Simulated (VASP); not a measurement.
# Fe2O3 (Hematite): magnetic orders, part 3 of 5

Wanted: the lowest of several collinear orders of Fe2O3 (Hematite). The start is a cell from a database of measured crystal structures.

VASP 6.6.1, plane waves and PAW; the level of theory is named at each step.

Still holding for the runs below: The magnetic state follows from one typed start and may not be the lowest.

So far, largest spin moment in the PAW sphere (μB): step 2 (magnetic order, start order fm, signs ++++) 4.49; step 3 (magnetic order, start order AFM 1, signs ++--) 4.43.

### Step 4. Magnetic order, start order AFM 2, signs +-+-

Level of this step: r2SCAN, DFT+U (Fe d 5 eV), spin-polarised, from moments of both signs; plane waves and PAW (Fe, O) (VASP).

INCAR

```
SYSTEM = Fe2O3
PREC = Normal
ENCUT = 480
EDIFF = 1E-06
NELM = 150
ISMEAR = 0
SIGMA = 0.05
LREAL = .FALSE.
ALGO = Normal
METAGGA = R2SCAN
LASPH = .TRUE.
NBANDS = 49
ISPIN = 2
MAGMOM = 3 -3 3 -3 0 0 0 0 0 0
LDAU = .TRUE.
LDAUTYPE = 2
LDAUL = 2 -1
LDAUU = 5 0
LDAUJ = 0 0
LDAUPRINT = 1
LMAXMIX = 4
LORBIT = 11
LWAVE = .FALSE.
LCHARG = .FALSE.
KPAR = 2
AMIX = 0.2
BMIX = 1E-04
AMIX_MAG = 0.8
BMIX_MAG = 1E-04
```

POSCAR

```
Fe2O3
1.0
    2.5190000000      1.4543453281      4.5906666667
   -2.5190000000      1.4543453281      4.5906666667
    0.0000000000     -2.9086906562      4.5906666667
Fe O
4 6
Direct
    0.3553000000      0.3553000000      0.3553000000
    0.1447000000      0.1447000000      0.1447000000
    0.6447000000      0.6447000000      0.6447000000
    0.8553000000      0.8553000000      0.8553000000
    0.5559000000      0.2500000000      0.9441000000
    0.2500000000      0.9441000000      0.5559000000
    0.9441000000      0.5559000000      0.2500000000
    0.4441000000      0.7500000000      0.0559000000
    0.7500000000      0.0559000000      0.4441000000
    0.0559000000      0.4441000000      0.7500000000
```

KPOINTS

```
Automatic mesh
0
Gamma
4 4 4
0 0 0
```

The projector-augmented-wave data sets are Fe and O (PBE family, release 64).

Command:

```bash
> mpirun -np 2 vasp_std
```

Output:

```text
[... set-up lines as in an earlier step ...]
 entering main loop
       N       E                     dE             d eps       ncg     rms          rms(c)
DAV:   1     0.776035478001E+03    0.77604E+03   -0.30236E+04  2548   0.159E+03
DAV:   2     0.154901285681E+02   -0.76055E+03   -0.69648E+03  2607   0.427E+02
DAV:   3    -0.128655174494E+03   -0.14415E+03   -0.13624E+03  3059   0.209E+02
DAV:   4    -0.137250879967E+03   -0.85957E+01   -0.85343E+01  2951   0.568E+01
[...]
DAV:  16    -0.103410420602E+03    0.53509E-04   -0.66402E-04  3288   0.274E-01    0.881E-02
DAV:  17    -0.103410423044E+03   -0.24413E-05   -0.26499E-05  3504   0.484E-02    0.303E-02
DAV:  18    -0.103410422402E+03    0.64155E-06   -0.53917E-06  3240   0.245E-02
   1 F= -.10341042E+03 E0= -.10341042E+03  d E =-.128088E-20  mag=     0.0000
```

Elapsed: 4.8 min, on 2 MPI ranks of AMD EPYC 7R43, shared host; peak memory 0.42 GiB; 9.5 min of CPU time.

Parts of OUTCAR (step 4):

```text
  Total       -1.2120241     -1.2120241     -2.2290294     -0.0000000      0.0000000      0.0000000
  in kB      -19.2441678    -19.2441678    -35.3918824     -0.0000000      0.0000000      0.0000000
  external PRESSURE =     -24.6267394 kB  Pullay stress =       0.0000000 kB

 POSITION                                       TOTAL-FORCE (eV/Angst)
 -----------------------------------------------------------------------------------
      0.00000      0.00000      4.89319        -0.000000      0.000000     -0.398788
      0.00000      0.00000      1.99281        -0.000000      0.000000      0.398788
      0.00000      0.00000      8.87881        -0.000000      0.000000      0.398788
      0.00000      0.00000     11.77919        -0.000000      0.000000     -0.398788
      0.77056     -1.57404      8.03367        -0.069120     -0.119719     -0.000000
     -1.74844      0.11969      8.03367        -0.069120      0.119719     -0.000000
      0.97788      1.45435      8.03367         0.138239      0.000000     -0.000000
     -0.77056      1.57404      5.73833         0.069120      0.119719     -0.000000
      1.74844     -0.11969      5.73833         0.069120     -0.119719     -0.000000
     -0.97788     -1.45435      5.73833        -0.138239      0.000000     -0.000000
 -----------------------------------------------------------------------------------
    total drift:                               -0.000000      0.000000     -0.000000

  FREE ENERGIE OF THE ION-ELECTRON SYSTEM (eV)
  ---------------------------------------------------
  free  energy   TOTEN  =      -103.4104224020 eV

  energy  without entropy=     -103.4104224020  energy(sigma->0) =     -103.41042240

 magnetization (x)
# of ion       s       p       d       tot
------------------------------------------
    1        0.018   0.018   4.351   4.387
    2       -0.018  -0.018  -4.351  -4.387
    3        0.018   0.018   4.351   4.387
    4       -0.018  -0.018  -4.351  -4.387
    5        0.000   0.000   0.000   0.000
    6        0.000   0.000   0.000   0.000
    7        0.000   0.000   0.000   0.000
    8        0.000   0.000   0.000   0.000
    9        0.000   0.000   0.000   0.000
   10        0.000   0.000   0.000   0.000
--------------------------------------------------
tot          0.000   0.000  -0.000  -0.000

[... 2 parts as in an earlier step ...]

[... 1 further part left out ...]
[key lines of the parts left out:]
E-fermi :   3.2314
```

Spin moment in the PAW sphere by atom:

```
atom  spin moment in the PAW sphere (μB)
 Fe1                                4.39
 Fe2                               -4.39
 Fe3                                4.39
 Fe4                               -4.39
  O5                                0.00
  O6                                0.00
  O7                                0.00
  O8                                0.00
  O9                                0.00
 O10                                0.00
```

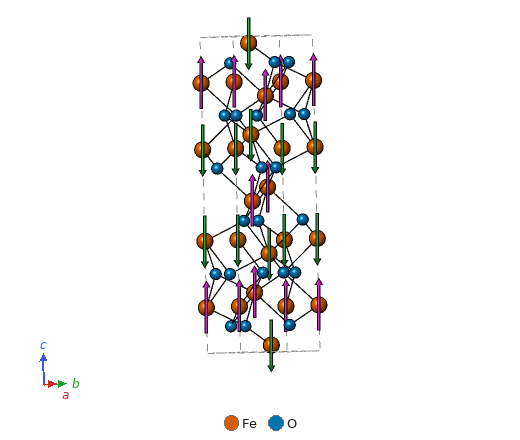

Spin moment in the PAW sphere as arrows, the longest 4.39 μB. Up and down stand for the sign. Arrows give size and sign along the axis of quantisation, drawn up and down the page. The two directions have two colours. Some periodic images of atoms are drawn too.

The largest moment at the end is 4.39 μB, and the moments of the cell sum to 0.00 μB.

### Step 5. Magnetic order, start order AFM 3, signs +--+

Edit INCAR of step 4 so:

```diff
@@ -13,3 +13,3 @@
 ISPIN = 2
-MAGMOM = 3 -3 3 -3 0 0 0 0 0 0
+MAGMOM = 3 -3 -3 3 0 0 0 0 0 0
 LDAU = .TRUE.
```

POSCAR is that of step 4.

KPOINTS is that of step 4.

Command:

```bash
> mpirun -np 2 vasp_std
```

Output:

```text
[... set-up lines as in an earlier step ...]
 entering main loop
       N       E                     dE             d eps       ncg     rms          rms(c)
DAV:   1     0.773897877598E+03    0.77390E+03   -0.30252E+04  2548   0.159E+03
DAV:   2     0.144147757896E+02   -0.75948E+03   -0.69440E+03  2600   0.426E+02
DAV:   3    -0.128736142692E+03   -0.14315E+03   -0.13530E+03  3035   0.208E+02
DAV:   4    -0.137133971712E+03   -0.83978E+01   -0.83412E+01  3031   0.560E+01
[...]
DAV:  18    -0.103018260505E+03    0.42429E-05   -0.63165E-06  2800   0.188E-02    0.788E-02
DAV:  19    -0.103018264936E+03   -0.44308E-05   -0.18705E-06  2035   0.131E-02    0.420E-02
DAV:  20    -0.103018265662E+03   -0.72572E-06   -0.64899E-07  1665   0.869E-03
   1 F= -.10301827E+03 E0= -.10301827E+03  d E =-.728635E-11  mag=     0.0000
```

Wall time 5.6 min (2 MPI ranks); peak memory 0.41 GiB; 11 min of CPU time.

From OUTCAR (step 5):

```text
  Total       -0.2982348     -0.2982348     -1.7653759      0.0000000      0.0000000      0.0000000
  in kB       -4.7352854     -4.7352854    -28.0301263      0.0000000      0.0000000      0.0000000
  external PRESSURE =     -12.5002324 kB  Pullay stress =       0.0000000 kB

 POSITION                                       TOTAL-FORCE (eV/Angst)
 -----------------------------------------------------------------------------------
      0.00000      0.00000      4.89319        -0.000000     -0.000000     -0.234693
      0.00000      0.00000      1.99281        -0.000000     -0.000000      0.234693
      0.00000      0.00000      8.87881        -0.000000     -0.000000      0.234693
      0.00000      0.00000     11.77919        -0.000000     -0.000000     -0.234693
      0.77056     -1.57404      8.03367        -0.037072     -0.064211     -0.000000
     -1.74844      0.11969      8.03367        -0.037072      0.064211     -0.000000
      0.97788      1.45435      8.03367         0.074145     -0.000000     -0.000000
     -0.77056      1.57404      5.73833         0.037072      0.064211     -0.000000
      1.74844     -0.11969      5.73833         0.037072     -0.064211     -0.000000
     -0.97788     -1.45435      5.73833        -0.074145      0.000000      0.000000
 -----------------------------------------------------------------------------------
    total drift:                               -0.000000      0.000000     -0.000000

  FREE ENERGIE OF THE ION-ELECTRON SYSTEM (eV)
  ---------------------------------------------------
  free  energy   TOTEN  =      -103.0182656618 eV

  energy  without entropy=     -103.0182656618  energy(sigma->0) =     -103.01826566

 magnetization (x)
# of ion       s       p       d       tot
------------------------------------------
    1        0.023   0.032   4.395   4.451
    2       -0.023  -0.032  -4.395  -4.451
    3       -0.023  -0.032  -4.395  -4.451
    4        0.023   0.032   4.395   4.451
    5        0.000   0.000   0.000   0.000
    6        0.000   0.000   0.000   0.000
    7        0.000   0.000   0.000   0.000
    8        0.000   0.000   0.000   0.000
    9        0.000   0.000   0.000   0.000
   10        0.000   0.000   0.000   0.000
--------------------------------------------------
tot          0.000   0.000   0.000   0.000

[... 2 parts as in an earlier step ...]

[... 1 further part left out ...]
[key lines of the parts left out:]
E-fermi :   3.3024
```

Spin moment in the PAW sphere by atom:

```
atom  spin moment in the PAW sphere (μB)
 Fe1                                4.45
 Fe2                               -4.45
 Fe3                               -4.45
 Fe4                                4.45
  O5                                0.00
  O6                                0.00
  O7                                0.00
  O8                                0.00
  O9                                0.00
 O10                                0.00
```

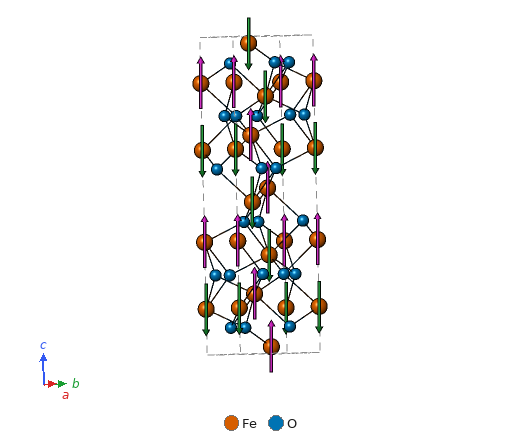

Spin moment in the PAW sphere as arrows, the longest 4.45 μB. Up and down stand for the sign. Arrows give size and sign along the axis of quantisation, drawn up and down the page. The two directions have two colours. Some periodic images of atoms are drawn too.

The largest moment at the end is 4.45 μB, and the moments of the cell sum to 0.00 μB.

### Step 6. Magnetic order, start order ferri 4, signs +++-

Edit INCAR of step 5 so:

```diff
@@ -13,3 +13,3 @@
 ISPIN = 2
-MAGMOM = 3 -3 -3 3 0 0 0 0 0 0
+MAGMOM = 3 3 3 -3 0 0 0 0 0 0
 LDAU = .TRUE.
```

POSCAR is that of step 5.

KPOINTS is that of step 5.

Command:

```bash
> mpirun -np 2 vasp_std
```

Output:

```text
[... set-up lines as in an earlier step ...]
 entering main loop
       N       E                     dE             d eps       ncg     rms          rms(c)
DAV:   1     0.775980525079E+03    0.77598E+03   -0.30279E+04  2744   0.159E+03
DAV:   2     0.137000203055E+02   -0.76228E+03   -0.69333E+03  2836   0.427E+02
DAV:   3    -0.128880540141E+03   -0.14258E+03   -0.13384E+03  3260   0.208E+02
DAV:   4    -0.137012900843E+03   -0.81324E+01   -0.80716E+01  3254   0.546E+01
[...]
DAV:  20    -0.103088937570E+03   -0.13755E-05   -0.15414E-06  1793   0.982E-03    0.618E-03
DAV:  21    -0.103088935619E+03    0.19517E-05   -0.65096E-07  1697   0.876E-03    0.454E-03
DAV:  22    -0.103088935613E+03    0.51987E-08   -0.37557E-07  1518   0.401E-03
   1 F= -.10308894E+03 E0= -.10308894E+03  d E =-.608985E-20  mag=    10.0000
```

It took 5.5 min on 2 MPI ranks; peak memory 0.42 GiB.

OUTCAR, selected parts (step 6):

```text
  Total       -0.1124010     -0.1124010     -2.0093305     -0.0000599      0.0000000      0.0000000
  in kB       -1.7846707     -1.7846707    -31.9035664     -0.0009508      0.0000000      0.0000000
  external PRESSURE =     -11.8243026 kB  Pullay stress =       0.0000000 kB

 POSITION                                       TOTAL-FORCE (eV/Angst)
 -----------------------------------------------------------------------------------
      0.00000      0.00000      4.89319         0.000000     -0.000000     -0.524765
      0.00000      0.00000      1.99281         0.000000      0.000000      0.415764
      0.00000      0.00000      8.87881         0.000000      0.000000      0.357968
      0.00000      0.00000     11.77919         0.000000      0.000000     -0.413787
      0.77056     -1.57404      8.03367         0.032128     -0.138066     -0.011926
     -1.74844      0.11969      8.03367        -0.135633      0.041209     -0.011926
      0.97788      1.45435      8.03367         0.103505      0.096857     -0.011926
     -0.77056      1.57404      5.73833         0.175059      0.210868      0.066866
      1.74844     -0.11969      5.73833         0.095087     -0.257039      0.066866
     -0.97788     -1.45435      5.73833        -0.270146      0.046172      0.066866
 -----------------------------------------------------------------------------------
    total drift:                                0.000000      0.000000      0.000402

  FREE ENERGIE OF THE ION-ELECTRON SYSTEM (eV)
  ---------------------------------------------------
  free  energy   TOTEN  =      -103.0889356134 eV

  energy  without entropy=     -103.0889356134  energy(sigma->0) =     -103.08893561

 magnetization (x)
# of ion       s       p       d       tot
------------------------------------------
    1        0.022   0.025   4.380   4.427
    2        0.027   0.039   4.427   4.493
    3        0.024   0.031   4.395   4.450
    4       -0.017  -0.019  -4.351  -4.387
    5        0.009   0.115   0.000   0.124
    6        0.009   0.115   0.000   0.124
    7        0.009   0.115   0.000   0.124
    8        0.011   0.177   0.000   0.188
    9        0.011   0.177   0.000   0.188
   10        0.011   0.177   0.000   0.188
--------------------------------------------------
tot          0.117   0.953   8.851   9.921

[... 1 part as in an earlier step ...]

[... 2 further parts left out ...]
[key lines of the parts left out:]
E-fermi :   3.3504
```

The largest moment at the end is 4.49 μB, and the moments of the cell sum to 10.00 μB.

### Step 7. The series together

Times are for 2 MPI ranks of AMD EPYC 7R43, shared host. The runs compared:

```csv
no.,start order,energy at zero smearing less the lowest (eV),"moment of the cell, from the last line of the log (μB)",time,memory (GiB)
1,fm,0.6173,20,5 min,0.42
2,afm 1,0.2836,0,5.1 min,0.4
3,afm 2,0,0,4.8 min,0.42
4,afm 3,0.3922,0,5.6 min,0.41
5,ferri 4,0.3215,10,5.5 min,0.42
```

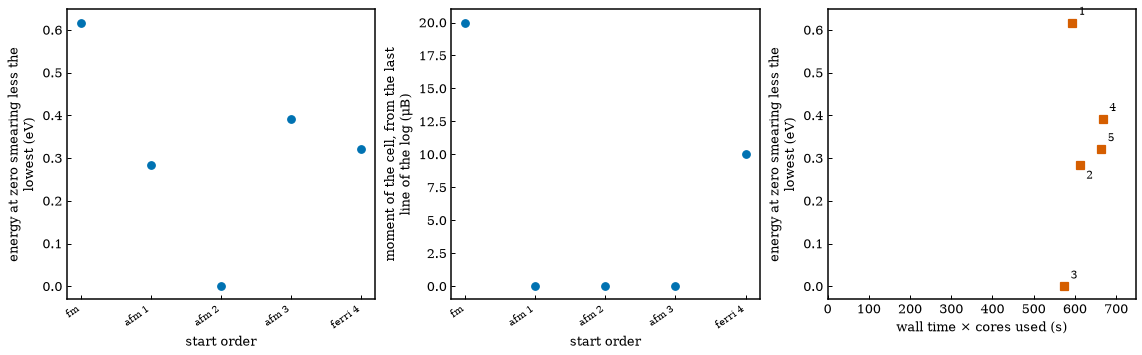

The series as plots; the last panel sets the first result against cost, with the runs numbered as in the table.

[end of part 3 of 5]

[Lines on the potential files, build, host, timing and source positions are cut from VASP's logs without a mark.]

[Logs are printed without paths, hosts, clocks, repeated set-up lines and the standing remarks that a program may print on its own settings, such as how far it seeks lower states.]

[Hosts, paths, dates, database ids (printed as entryN), source tags and the programs' standing remarks are cut or masked in the printed files.]

[Runs that stopped without an error message from VASP are left out.]

[In band tables of VASP the shares of atoms and orbitals are scaled to a sum of 1 inside the atoms' spheres.]
